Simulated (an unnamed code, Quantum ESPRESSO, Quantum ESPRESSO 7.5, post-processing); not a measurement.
# Li(110), 5 layers: capacitance across a vacuum gap

Aim: potential against charge for Li(110), 5 layers facing a metal electrode, and the capacitance that follows.

Method: plane-wave DFT, PBE, GBRV ultrasoft pseudopotentials (geometry by the unnamed code with PAW datasets; geometry under PBE), in Quantum ESPRESSO 7.5.

The experiments to compare with:

“Anisotropic work function of elemental crystals” (2019, arxiv:1902.07811) quotes from earlier work for Li (polycrystalline sample, no single face): work function, loosely compared (polycrystalline sample, no single face) 2.93 eV.

Most raw output is cut from this account.

## Step 1: Set-up

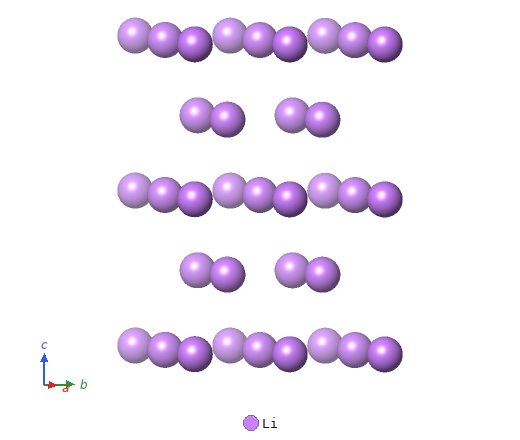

The cell as given, from the side, with the c axis up (lithium purple). 2×2×1 cells are drawn. Some periodic images of atoms are drawn too.

The cell holds 5 atoms: 5 Li. Cell: a = 3.022 Å, b = 3.022 Å, c = 24.871 Å, α = 90.0°, β = 90.0°, γ = 70.5°. It derives from Li. Vacuum lies along c.

## Step 2: Geometry from the unnamed code

The geometry comes first, from a plane-wave PAW code, so that the later runs on this slab share one structure.

Contents of input.yaml:

```yaml
crystal:
  lattice:
    - [2.4678026663, -1.745, 0.0]
    - [2.4678026663, 1.745, 0.0]
    - [0.0, 0.0, 24.8712106654]
  atoms:
    - { symbol: Li, position: [0.0, 0.0, 0.3015534749] }
    - { symbol: Li, position: [0.5, 0.5, 0.4007767374] }
    - { symbol: Li, position: [0.0, 0.0, 0.5] }
    - { symbol: Li, position: [0.5, 0.5, 0.5992232626] }
    - { symbol: Li, position: [0.0, 0.0, 0.6984465251] }
kpoints:
  mp_grid: { grid: [8, 8, 1] }
hamiltonian:
  xc: pbe
scf:
  occupations: { method: fermi_dirac, width: 0.1 }
  convergence: { dr2_threshold: 1.0e-08 }
efield:
  axis: 3
  dipole_correction: true
  ramp_position: 0.97
  ramp_width: 0.04
relax:
  f_tol: 0.01
  constraints: [{ sites: [0, 1, 2] }]
output:
  write_potential: true
  write_density: true
  volumetric_format: npy
```

On the command line:

```
$ dft run input.yaml --threads 2 --pin off --max-ram 4096MiB --backend cpu --events-out ev --progress --plain --runs-dir out
```

The job ended after 5.4 s (2 threads of Arm Neoverse V2, shared host; peak memory 0.37 GiB; 10 s of CPU time).

Relaxation path:

```
step  energy less that of the first step (eV)  largest force component (eV/Å)
   1                                   0.0000                          0.0913
   2                                  -0.0079                          0.0179
   3                                  -0.0084                          0.0036
```

Forces are held to the 4 operations that the run works with; a distortion that breaks them can't arise in this run.

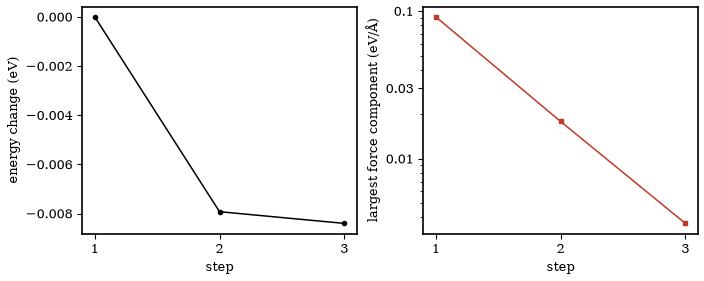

Energy and largest force along the relaxation.

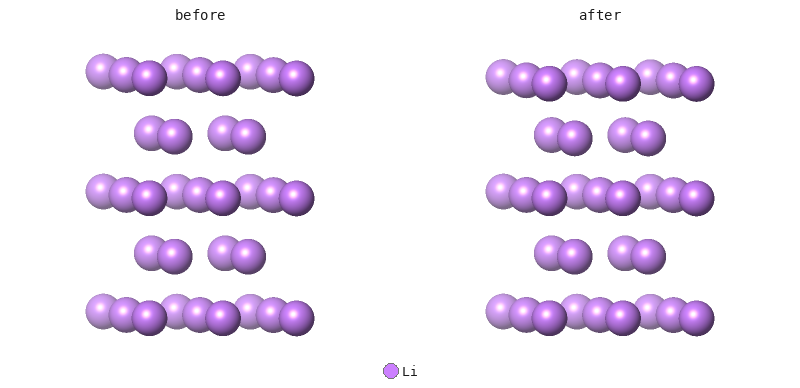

The structure before and after the relaxation, drawn at the same scale.

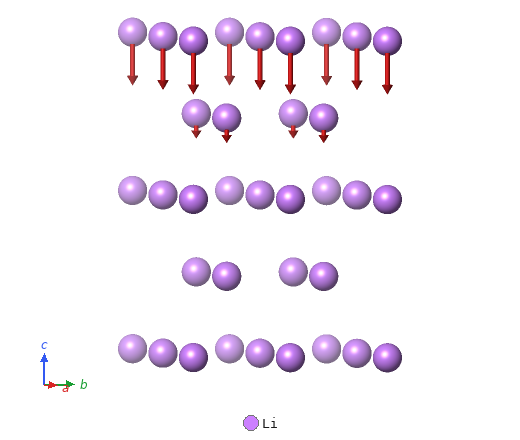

Displacements in the relaxation, exaggerated; the longest in the cell stands for 0.22 Å. 2×2×1 cells are drawn. Some periodic images of atoms are drawn too.

The atoms that moved most (Å):

```
atom     dx     dy      dz  length
 Li5  0.000  0.000  -0.224   0.224
 Li4  0.000  0.000  -0.072   0.072
```

The relaxed structure:

```xyz
5
Lattice="2.4678 -1.7450 0.0000 2.4678 1.7450 0.0000 0.0000 0.0000 24.8712" Properties=species:S:1:pos:R:3
Li    0.0000    0.0000    7.5000
Li    2.4678    0.0000    9.9678
Li    0.0000    0.0000   12.4356
Li    2.4678    0.0000   14.8318
Li    0.0000    0.0000   17.1471
```

The relaxation lowers the energy by 2 meV an atom. Held were the atoms numbered 1, 2 and 3; the forces quoted are those on the free ones.

This step gave:

* free energy: -1022.9406 eV
* energy at zero smearing: -1022.8943 eV
* smearing term TS: 0.09267 eV
* Fermi energy: -1.091 eV
* symmetry operations: 4
* work function of the upper face: 3.214 eV
* work function of the lower face: 3.280 eV
* dipole along the normal: 0.003127 e·Å

## Step 3: SCF with pw.x: charge -0.0258 e

ESM with bc3 puts vacuum below and a metal electrode at the cell's upper end, z = c/2, which holds the counter charge and sets the zero of potential. tot_charge counts missing electrons, so a negative value adds electrons. The energies and forces that the log prints for charged cells are not used here.

Level of this step: plane-wave DFT, PBE, GBRV ultrasoft pseudopotentials (Quantum ESPRESSO 7.5).

Contents of q0.in:

```
&control
  prefix = 'q0'
  outdir = './out'
  pseudo_dir = './pseudo'
  calculation = 'scf'
  tprnfor = .true.
/
&system
  ibrav = 0
  nat = 5
  ntyp = 1
  ecutwfc = 40
  ecutrho = 200
  occupations = 'smearing'
  smearing = 'mv'
  degauss = 0.02
  assume_isolated = 'esm'
  esm_bc = 'bc3'
  tot_charge = -0.0258
/
&electrons
  conv_thr = 1e-08
  mixing_beta = 0.4
  electron_maxstep = 120
  mixing_mode = 'local-TF'
/
ATOMIC_SPECIES
  Li  6.9400  li_pbe_v1.4.uspp.F.UPF
CELL_PARAMETERS angstrom
  2.46780266630000 -1.74500000000000 0.00000000000000
  2.46780266630000 1.74500000000000 0.00000000000000
  0.00000000000000 0.00000000000000 24.87121066540000
ATOMIC_POSITIONS crystal
  Li  0.000000000000 0.000000000000 -0.093423532982
  Li  0.500000000000 0.500000000000 0.005799729518
  Li  0.000000000000 0.000000000000 0.105022992118
  Li  0.500000000000 0.500000000000 0.201368509784
  Li  0.000000000000 0.000000000000 0.294459182885
K_POINTS automatic
  8 8 1 0 0 0
```

On the command line:

```
$ OMP_NUM_THREADS=1 mpirun -n 2 pw.x -nk 2 -in q0.in > q0.out
```

Read from the output:

| Property | Result |
| --- | --- |
| Fermi energy | -1.686 eV |
| slope of the potential below | -0.005122 eV/Å |
| vacuum line at the lower end of the cell, over the Fermi level | 3.302 eV |
| slope of the potential above | -0.5263 eV/Å |
| vacuum line at the upper end of the cell, over the Fermi level | 1.691 eV |

The potential energy, planar mean oscillates, so the rows of the table below give means over windows of 2.47 Å about each position, cut where the curve ends. Its maxima inside the range that stand out by 2 % of the span (Å: eV): -1.1: 1.84, 1.4: 1.89, 3.8: 1.75, 6.2: 1.53, 9.7: 2.86. Its minima: -2.4: -2.73, 0.1: -2.45, 2.6: -2.34, 5.1: -2.32, 7.4: -2.65.

Electrostatic potential energy of an electron; zero at the Fermi level. Table of potential energy, planar mean by z; means over each step:

```
 z (Å)  potential energy, planar mean (eV)
-11.21                                3.30
 -8.73                                3.29
 -6.26                                3.26
 -3.79                                1.58
 -1.32                              -0.251
  1.15                              -0.146
  3.62                              -0.245
  6.09                              -0.491
  8.56                                1.03
 11.03                                2.39
```

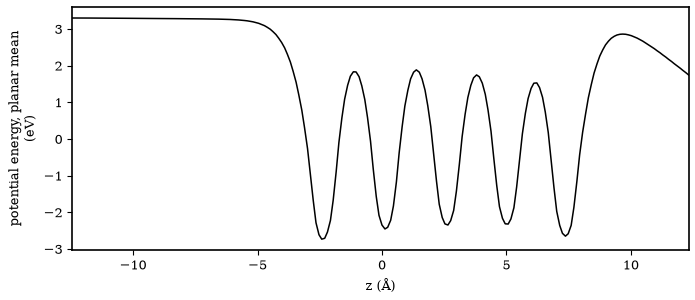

Potential energy, planar mean against z.

Routines nest. By routine:

```
     routine  calls
       PWSCF      1
   electrons      1
     c_bands     25
     cegterg    275
       h_psi   2510
        fftw  26054
    vloc_psi   2510
     mix_rho     25
        ffts   3003
    sum_band     25
      calbec   2829
  add_vuspsi   2510
h_psi:calbec   2510
       s_psi   2510
```

The run needed 25 iterations to bring the estimated error under 1e-08 Ry.

Inside the slab this potential holds the local part of the pseudopotentials, which can be repulsive at the nuclei; only its value in the vacuum has a meaning of its own.

Gauss's law asks for a slope of 180.95 q/A = -0.542 eV/Å in the gap; the run gives -0.526.

## Step 4: SCF with pw.x: charge -0.0129 e

The charge is stepped; where the run before has converged, its density is the start.

q1.in, as its differences from the input of step 3:

```diff
@@ -1,3 +1,3 @@
 &control
-  prefix = 'q0'
+  prefix = 'q1'
   outdir = './out'
@@ -18,3 +18,3 @@
   esm_bc = 'bc3'
-  tot_charge = -0.0258
+  tot_charge = -0.0129
 /
@@ -25,2 +25,3 @@
   mixing_mode = 'local-TF'
+  startingpot = 'file'
 /
```

On the command line:

```
$ cp -r out/q0.save out/q1.save
$ OMP_NUM_THREADS=1 mpirun -n 2 pw.x -nk 2 -in q1.in > q1.out
```

This step gave:

- Fermi energy: -2.405 eV
- vacuum line at the lower end of the cell, over the Fermi level: 3.282 eV
- slope of the potential above: -0.2618 eV/Å
- vacuum line at the upper end of the cell, over the Fermi level: 2.408 eV

The electrode's potential over the Fermi level goes from 1.691 to 2.408 eV, the far face's from 3.302 to 3.282 eV.

## Step 5: Self-consistent run

q2.in, as its differences from the input of step 4:

```diff
@@ -1,3 +1,3 @@
 &control
-  prefix = 'q1'
+  prefix = 'q2'
   outdir = './out'
@@ -18,3 +18,3 @@
   esm_bc = 'bc3'
-  tot_charge = -0.0129
+  tot_charge = 0.0
 /
```

On the command line:

```
$ cp -r out/q1.save out/q2.save
$ OMP_NUM_THREADS=1 mpirun -n 2 pw.x -nk 2 -in q2.in > q2.out
```

Read from the output:

| Quantity | Value |
| --- | --- |
| Fermi energy | -3.180 eV |
| vacuum line at the lower end of the cell, over the Fermi level | 3.267 eV |
| slope of the potential above | 0.004734 eV/Å |
| vacuum line at the upper end of the cell, over the Fermi level | 3.182 eV |

The run needed 20 iterations to bring the estimated error under 1e-08 Ry.

The electrode's potential over the Fermi level goes from 2.408 to 3.182 eV, the far face's from 3.282 to 3.267 eV.

## Step 6: Ground state: charge 0.0129 e

q3.in, as its differences from the input of step 5:

```diff
@@ -1,3 +1,3 @@
 &control
-  prefix = 'q2'
+  prefix = 'q3'
   outdir = './out'
@@ -18,3 +18,3 @@
   esm_bc = 'bc3'
-  tot_charge = 0.0
+  tot_charge = 0.0129
 /
```

On the command line:

```
$ cp -r out/q2.save out/q3.save
$ OMP_NUM_THREADS=1 mpirun -n 2 pw.x -nk 2 -in q3.in > q3.out
```

Read from the output:

- Fermi energy: -4.003 eV
- vacuum line at the lower end of the cell, over the Fermi level: 3.250 eV
- slope of the potential above: 0.2725 eV/Å
- vacuum line at the upper end of the cell, over the Fermi level: 4.003 eV

The electrode's potential over the Fermi level goes from 3.182 to 4.003 eV, the far face's from 3.267 to 3.250 eV.

## Step 7: SCF with pw.x: charge 0.0258 e

q4.in, as its differences from the input of step 6:

```diff
@@ -1,3 +1,3 @@
 &control
-  prefix = 'q3'
+  prefix = 'q4'
   outdir = './out'
@@ -18,3 +18,3 @@
   esm_bc = 'bc3'
-  tot_charge = 0.0129
+  tot_charge = 0.0258
 /
```

On the command line:

```
$ cp -r out/q3.save out/q4.save
$ OMP_NUM_THREADS=1 mpirun -n 2 pw.x -nk 2 -in q4.in > q4.out
```

This step gave:

| Property | Result |
| --- | --- |
| Fermi energy | -4.867 eV |
| vacuum line at the lower end of the cell, over the Fermi level | 3.240 eV |
| slope of the potential above | 0.5410 eV/Å |
| vacuum line at the upper end of the cell, over the Fermi level | 4.865 eV |

The electrode's potential over the Fermi level goes from 4.003 to 4.865 eV, the far face's from 3.250 to 3.240 eV.

## Step 8: Ground state: charge 0.0517 e

q5.in, as its differences from the input of step 7:

```diff
@@ -1,3 +1,3 @@
 &control
-  prefix = 'q4'
+  prefix = 'q5'
   outdir = './out'
@@ -18,3 +18,3 @@
   esm_bc = 'bc3'
-  tot_charge = 0.0258
+  tot_charge = 0.0517
 /
```

On the command line:

```
$ cp -r out/q4.save out/q5.save
$ OMP_NUM_THREADS=1 mpirun -n 2 pw.x -nk 2 -in q5.in > q5.out
```

Numbers from this step:

```
Fermi energy                                                   : -6.703 eV
vacuum line at the lower end of the cell, over the Fermi level : 3.219 eV
slope of the potential above                                   : 1.081 eV/Å
vacuum line at the upper end of the cell, over the Fermi level : 6.700 eV
```

The electrode's potential over the Fermi level goes from 4.865 to 6.700 eV, the far face's from 3.240 to 3.219 eV.

Gauss's law asks for a slope of 180.95 q/A = 1.086 eV/Å in the gap; the run gives 1.081.

Each curve counts from the Fermi level of its own run.

The potential energy (potential at -0.0258 e) oscillates, so the rows of the table below give means over windows of 2.47 Å about each position, cut where the curve ends. Its maxima inside the range that stand out by 2 % of the span (Å: eV): -1.1: 1.84, 1.4: 1.89, 3.8: 1.75, 6.2: 1.53, 9.7: 2.86. Its minima: -2.4: -2.73, 0.1: -2.45, 2.6: -2.34, 5.1: -2.32, 7.4: -2.65.

The runs together. The potential energy by z; means over each step:

```
 z (Å)  potential at -0.0258 e (eV)  potential at -0.0129 e (eV)  potential at 0 e (eV)  potential at 0.0129 e (eV)  potential at 0.0258 e (eV)  potential at 0.0517 e (eV)
-11.21                         3.30                         3.28                   3.27                        3.25                        3.24                        3.22
 -8.73                         3.29                         3.27                   3.26                        3.25                        3.24                        3.22
 -6.26                         3.26                         3.25                   3.24                        3.23                        3.22                        3.20
 -3.79                         1.58                         1.58                   1.58                        1.57                        1.57                        1.56
 -1.32                       -0.251                       -0.249                 -0.247                      -0.251                      -0.251                      -0.255
  1.15                       -0.146                       -0.143                 -0.140                      -0.142                      -0.141                      -0.141
  3.62                       -0.245                       -0.242                 -0.240                      -0.239                      -0.237                      -0.232
  6.09                       -0.491                       -0.491                 -0.491                      -0.491                      -0.489                      -0.486
  8.56                         1.03                         1.01                   1.01                        1.01                        1.02                        1.08
 11.03                         2.39                         2.75                   3.15                        3.60                        4.09                        5.16
```

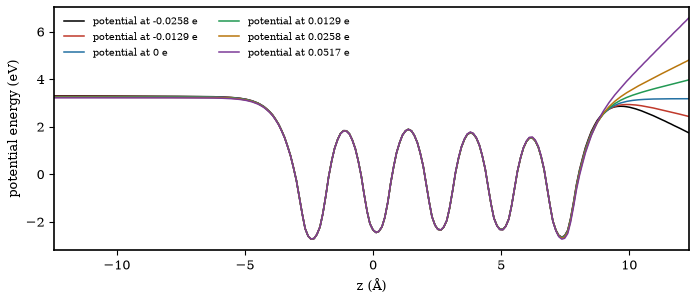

Potential energy, plotted against z.

## Step 9: Potential against charge, and the capacitance

This step gave:

- mean capacitance (straight-line fit): 2.866 μF/cm²
- effective gap ε₀/C: 3.089 Å

The electrode's potential less the Fermi level by charge of the slab:

```
charge of the slab (1e13 e/cm²)  electrode's potential less the Fermi level (eV)
                          -3.00                                             1.69
                          -1.50                                             2.41
                           0.00                                             3.18
                           1.50                                             4.00
                           3.00                                             4.87
                           6.00                                             6.70
```

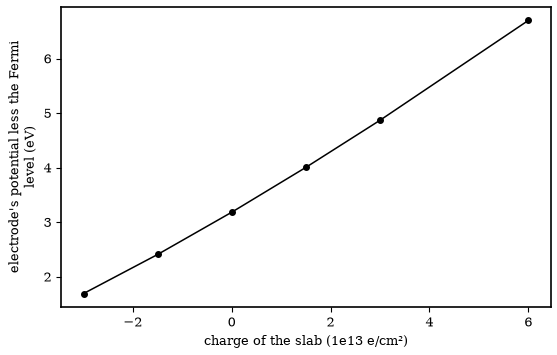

Electrode's potential less the Fermi level against charge of the slab.

Table of differential capacitance by charge of the slab:

```
charge of the slab (1e13 e/cm²)  differential capacitance (μF/cm²)
                          -2.25                               3.35
                          -0.75                               3.10
                           0.75                               2.92
                           2.25                               2.78
                           4.50                               2.63
```

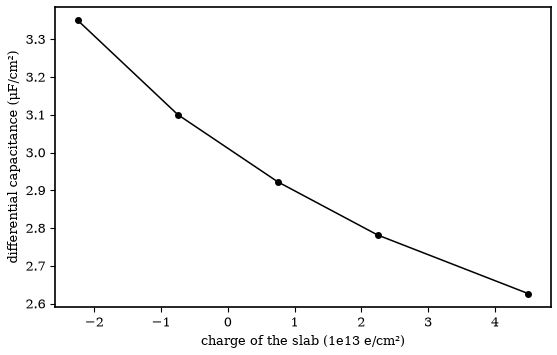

Differential capacitance against charge of the slab.

## Step 10: SCF with pw.x: constant Fermi level -3.5 eV

GC-SCF turns the question round: the Fermi level is set (gcscf_mu, against the electrode) and the charge is found.

mu0.in, as its differences from the input of step 8:

```diff
@@ -1,3 +1,3 @@
 &control
-  prefix = 'q5'
+  prefix = 'mu0'
   outdir = './out'
@@ -18,10 +18,14 @@
   esm_bc = 'bc3'
-  tot_charge = 0.0517
+  lgcscf = .true.
+  gcscf_mu = -3.5
+  gcscf_conv_thr = 0.001
 /
 &electrons
-  conv_thr = 1e-08
-  mixing_beta = 0.4
-  electron_maxstep = 120
-  mixing_mode = 'local-TF'
-  startingpot = 'file'
+  conv_thr = 1e-09
+  mixing_beta = 0.2
+  electron_maxstep = 160
+  mixing_mode = 'TF'
+  diagonalization = 'rmm-davidson'
+  diago_rmm_conv = .false.
+  diago_full_acc = .true.
 /
```

On the command line:

```
$ OMP_NUM_THREADS=1 mpirun -n 2 pw.x -nk 2 -in mu0.in > mu0.out
```

This step gave:

| Item | Value |
| --- | --- |
| Fermi energy | -3.500 eV |
| charge found by GC-SCF | 0.005122 e |
| vacuum line at the lower end of the cell, over the Fermi level | 3.254 eV |
| slope of the potential above | 0.1109 eV/Å |
| vacuum line at the upper end of the cell, over the Fermi level | 3.501 eV |

The potential energy, planar mean oscillates, so the rows of the table below give means over windows of 2.42 Å about each position, cut where the curve ends. Its maxima inside the range that stand out by 2 % of the span (Å: eV): -1.1: 1.83, 1.4: 1.89, 3.8: 1.76, 6.2: 1.54. Its minima: -2.4: -2.73, 0.1: -2.45, 2.6: -2.35, 5.1: -2.33, 7.4: -2.67.

Electrostatic potential energy of an electron; zero at the Fermi level. Potential energy, planar mean against z; means over each step:

```
 z (Å)  potential energy, planar mean (eV)
-11.23                                3.25
 -8.81                                3.25
 -6.39                                3.23
 -3.97                                1.98
 -1.55                              -0.277
  0.87                              -0.148
  3.29                              -0.195
  5.71                              -0.361
  8.13                               0.107
 10.55                                3.24
```

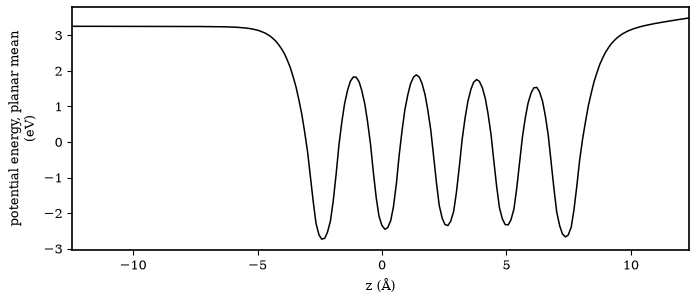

Potential energy, planar mean, plotted against z.

Gauss's law asks for a slope of 180.95 q/A = 0.108 eV/Å in the gap; the run gives 0.111.

## Step 11: SCF with pw.x: constant Fermi level -6.0 eV

mu1.in, as its differences from the input of step 10:

```diff
@@ -1,3 +1,3 @@
 &control
-  prefix = 'mu0'
+  prefix = 'mu1'
   outdir = './out'
@@ -19,3 +19,3 @@
   lgcscf = .true.
-  gcscf_mu = -3.5
+  gcscf_mu = -6.0
   gcscf_conv_thr = 0.001
```

On the command line:

```
$ OMP_NUM_THREADS=1 mpirun -n 2 pw.x -nk 2 -in mu1.in > mu1.out
```

Numbers from this step:

- Fermi energy: -6 eV
- charge found by GC-SCF: 0.04199 e
- vacuum line at the lower end of the cell, over the Fermi level: 3.218 eV
- slope of the potential above: 0.8784 eV/Å
- vacuum line at the upper end of the cell, over the Fermi level: 5.998 eV

Gauss's law asks for a slope of 180.95 q/A = 0.882 eV/Å in the gap; the run gives 0.878.

(Part 1 of 2 ends here.)

[Logs are printed without paths, hosts, clocks, repeated set-up lines and the standing remarks that a program may print on its own settings, such as how far it seeks lower states.]

[Hosts, paths, dates, database ids (printed as entryN), source tags and the programs' standing remarks are cut or masked in the printed files.]

[Maps of the electrostatic potential energy from the unnamed code leave out the sawtooth potential of an applied field or a dipole correction, so their vacuum need not be flat; planar profiles and work functions include it.]
